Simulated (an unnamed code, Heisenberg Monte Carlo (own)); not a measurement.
**Two sublattices by hand: the ordering temperature of TiCr2Se4**

TiCr2Se4 holds two kinds of magnetic site. Work out the mean-field ordering temperature by hand from the computed couplings, and check the program's value.

Program: the unnamed code. Level of theory: PBEsol with U = 3.5 eV on Cr d and U = 3 eV on Ti d; plane-wave spin-polarised DFT, collinear, default PAW files, exchange couplings from one run's states. Results are calculated unless marked as measured.

In doubt: couplings from runs with rigid moments are approximate, which bears on exchange couplings and what follows from them.

## (1) Set-up

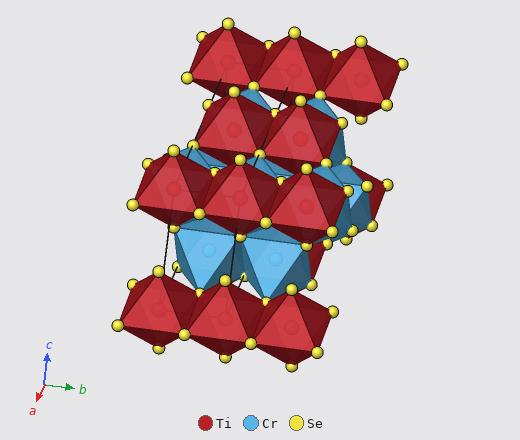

Start, viewed slightly off an axis; titanium red, chromium blue, selenium yellow. 1×2×1 cells are drawn. This picture shows the conventional cell, with its axes. Some periodic images of atoms are drawn too.

## (2) The couplings

input.yaml

```yaml
crystal:
  lattice:
    - [6.738974, -1.821507, 0.0]
    - [6.738974, 1.821507, 0.0]
    - [-3.096401, 0.0, 5.74115]
  atoms:
    - { symbol: Ti, position: [0.0, 0.0, 0.0], spin: 1.2 }
    - { symbol: Cr, position: [0.261044, 0.261044, 0.27881], spin: 3.4 }
    - { symbol: Cr, position: [0.738956, 0.738956, 0.72119], spin: 3.4 }
    - { symbol: Se, position: [0.124169, 0.124169, 0.446899] }
    - { symbol: Se, position: [0.875831, 0.875831, 0.553101] }
    - { symbol: Se, position: [0.365864, 0.365864, 0.027268] }
    - { symbol: Se, position: [0.634136, 0.634136, 0.972732] }
magnetization:
  spin_polarized: true
kpoints:
  mp_grid: { grid: [8, 8, 6] }
  band_path:
    path:
      - [0.0, 0.0, 0.0]
      - [-0.273577656, 0.273577656, 0.0]
      - [-0.726422344, -0.273577656, 0.0]
      - [-0.5, -0.5, 0.0]
      - [0.0, 0.0, 0.0]
      - [-0.5, -0.5, 0.5]
      - [-0.7495481737, -0.2504518263, 0.5]
    npoints: 11
hamiltonian:
  xc: pbesol
  hubbard:
    sites:
      - { species: Cr, l: d, u_eff: 3.5, starting_ns: occupation_matrices }
      - { species: Ti, l: d, u_eff: 3.0, starting_ns: occupation_matrices }
    projectors: ortho-atomic
scf:
  occupations: { method: fermi_dirac, width: 0.05 }
  lower_state_search: "off"
output:
  write_bands: true
  eigenstates:
    nscf_kmesh: { grid: [10, 10, 6] }
    top_band: c78
    exchange_couplings: { magnetic: [{ species: Ti }, { species: Cr }] }
checkpoint:
  read: ground.run
```

Started as:

```console
$ dft run input.yaml --threads 4 --pin off --max-ram 8192MiB --backend cpu --events-out ev --progress --plain --runs-dir out
```

Numbers of over 12 decimals in the logs are rounded to 6 here.

What it wrote:

```text
[...]
k-point 1 ↑: bands = [... 48 lower, 8.0176, 8.4012, 8.4781, 9.4123, 9.6518, 9.9470, 10.2212, 10.5126, ... 12 higher]
  k-point 2 ↑: bands = [... 48 lower, 8.1156, 8.4587, 8.7550, 8.8643, 9.2695, 9.3984, 9.9955, 10.6012, ... 12 higher]
  k-point 113 ↓: bands = [... 48 lower, 11.8581, 12.9769, 13.1557, 13.1922, 13.7964, 13.9701, 14.0831, 14.2846, ... 12 higher]
Occupation matrices written to <dir>
[key lines of the parts left out:]
SCF converged after 17 iterations
Magnetization: 8.0000 μB (56.0000 up, 48.0000 down)
Free energy (F): -30867.804273 eV
Fermi energy:    10.626462 eV
```

It took 4.8 min on 4 threads of Arm Neoverse V1, shared host; peak memory 4.4 GiB.

No rotation is typed; constrained moments failed or did not fit here, and the run fell back to rigid ones.

This run about the ferromagnetic state, at rigid moments, gave the couplings below, with E = −Σ J_ij e_i·e_j over ordered pairs of unit vectors. The magnetic atoms fall into two kinds: Ti(A) (Ti1) and Cr(B) (Cr2 and Cr3). For one atom of each kind the table lists the shells whose term z × |J| reaches 5 % of the larger total from either end (a cut chosen so that the result stays within 4 % of the full sum); s is +1 for parallel and −1 for opposed moments in this state.

| from | to | distance (Å) | z | s | J (meV) | z s J (meV) |
| --- | --- | --- | --- | --- | --- | --- |
| Ti(A) | Ti(A) | 3.64 | 2 | +1 | 2.89 | 5.78 |
| Ti(A) | Cr(B) | 3.10 | 2 | +1 | 17.9 | 35.8 |
| Ti(A) | Cr(B) | 4.63 | 4 | +1 | 7.23 | 28.9 |
| Ti(A) | Cr(B) | 4.75 | 4 | +1 | 4.02 | 16.1 |
| Ti(A) | Cr(B) | 4.78 | 4 | +1 | 5.12 | 20.5 |
| Cr(B) | Ti(A) | 3.10 | 1 | +1 | 17.9 | 17.9 |
| Cr(B) | Ti(A) | 4.63 | 2 | +1 | 7.23 | 14.5 |
| Cr(B) | Ti(A) | 4.75 | 2 | +1 | 4.02 | 8.04 |
| Cr(B) | Ti(A) | 4.78 | 2 | +1 | 5.12 | 10.2 |
| Cr(B) | Cr(B) | 3.54 | 2 | +1 | 7.53 | 15.1 |
| Cr(B) | Cr(B) | 3.64 | 2 | +1 | 3.41 | 6.82 |
| Cr(B) | Cr(B) | 3.95 | 2 | +1 | 4.36 | 8.72 |

## (3) The molecular fields

Let m_A and m_B be the thermal means along each atom's own direction. Each pair counts twice, so an atom of kind a feels h_a = 2 Σ_b M_ab m_b, with M_ab the sum of z s J from a to the atoms of kind b. For classical unit spins m_a ≈ h_a/(3 k_BT) near the transition, so order sets in where k_BT = (2/3) λ, with λ the largest eigenvalue of M.

| M (meV) | to Ti(A) | to Cr(B) |
| --- | --- | --- |
| from Ti(A) | 5.78 | 101.3 |
| from Cr(B) | 50.64 | 30.6 |

λ = (M_AA + M_BB)/2 + √[((M_AA − M_BB)/2)² + M_AB M_BA] = 18.19 + √[(-12.41)² + 5129] = 90.9 meV, so T = 2 × 90.87 / (3 × 0.08617) = 703 K. The program, with all shells, gives 731 K.

## (4) Outcome

| Item | Value |
| --- | --- |
| largest eigenvalue of M | 90.9 meV |
| mean-field temperature by hand | 703 K |
| mean-field temperature of the program | 731 K |

**Reading.** The 2 × 2 matrix gives a mean-field temperature of 703 K, 3.8 % from the program's value. The eigenvector has m_B/m_A = 0.84: just below the transition Ti(A) carries the larger order. With fluctuations the other estimates are 541 K by Tyablikov, 537 K by Monte Carlo (own code), smoothed heat-capacity peak and 594 K by its susceptibility peak.

**Limits.** On simple test lattices, Monte Carlo cells of this size put the heat-capacity peak about 5 % under the transition. Couplings at another state differ pair by pair by 29 % of their summed size (both at rigid moments), so a Heisenberg model is only rough here. This exercise is set only for crystals whose listed pairs give the program's mean-field value within 4 %, so that agreement is no test of the method. Temperatures are for classical spins of fixed length. Couplings at rigid moments can miss size and sign. The cell is a computed entry of a database, at its computed volume; whether it is the phase that this substance takes at low temperature was not checked, so the results belong to this structure alone. The program's own search for lower states was off in the run that this rests on. This state has no gap, for one spin at least. Whether the real crystal is a metal was not checked: correlation or a distortion that this level or cell lacks can open a gap in such compounds, and a U can create order in a metal.

[Logs and program files are shortened in this print: banners, set-up blocks, solver, clock and traceback lines can be left out without a mark of their own.]

[Logs are printed without paths, hosts, clocks, repeated set-up lines and the standing remarks that a program may print on its own settings, such as how far it seeks lower states.]

[Hosts, paths, dates, database ids (printed as entryN), source tags and the programs' standing remarks are cut or masked in the printed files.]

[Where a cell is said to come from a database of computed structures, the database is the Materials Project.]
